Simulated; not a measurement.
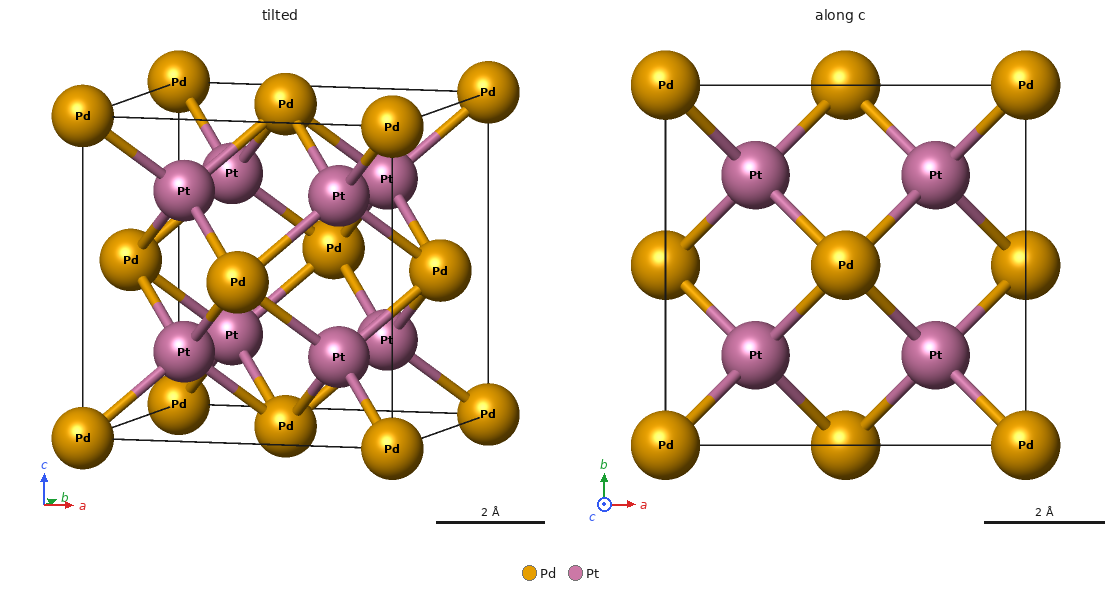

The image is a ball-and-stick drawing of a crystal, viewed slightly off an axis and along the c axis. One conventional unit cell is framed, with atoms on its boundary repeated. Cell: a = 6.03 Å, b = 6.03 Å, c = 6.03 Å, α = 90.00°, β = 90.00°, γ = 90.00°.

The initial geometry was a structure type filled with these elements by a generator (whether the compound takes this form wasn't checked). Earlier steps of the study may have refined or changed the cell and positions. A calculation with the program used it as input.

Describe the arrangement of the atoms.

Answer. It has the composition PdPt2. The structure has Fm-3m (No. 225) symmetry and a face-centred cubic lattice. It belongs to the family called fluorite (CaF₂ type). In the cell are 4 Pd, 8 Pt, which makes 4 formula units. Pd bonds to eight Pt in a cubic arrangement at about 2.6 Å. The neighbours of Pt are four Pd in a tetrahedral arrangement at about 2.6 Å. The bonds build a three-dimensional framework.

Results below were computed with an electronic-structure code, DFT PBE, scalar-relativistic, plane waves, PAW; the settings were plane waves to 420 eV, k-points about 0.13 Å⁻¹ apart, Gaussian smearing of 0.1 eV, no spin polarisation.

Is it conducting or gapped at this level?

Answer. A metal: bands cross the Fermi level.

Give the Bader charge of each element.

Answer. Pd +0.14 e; Pt -0.07 e.

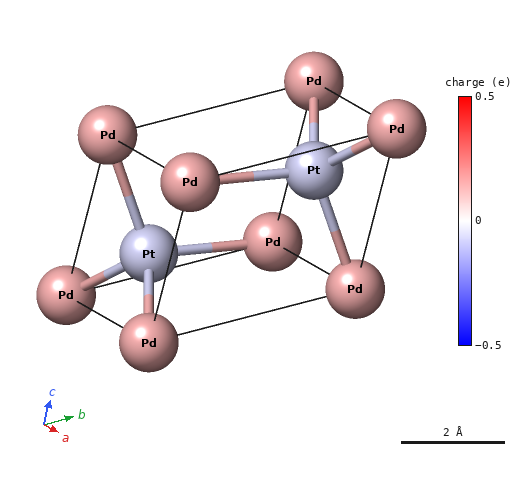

The atoms coloured by those charges. The run's cell of 3 atoms is drawn, so axes and origin can differ from the first picture.

Does this geometry sit at a stationary point of the energy?

Answer. Yes. All forces vanish to within 0.01 eV/Å. The pressure is 0.0 GPa, close to zero.

Time and hardware: the run behind this (3 atoms in its input, 2 SCF iterations) needed 90 s of wall time on one thread of AMD EPYC (Zen 3), with a peak memory of 0.49 GiB. Launch command: `dft run input.yaml --threads 1 --pin off --max-ram 2560MiB --backend cpu --events-out ev --progress --plain --runs-dir out`. The host was shared with other jobs. The program was a development build.
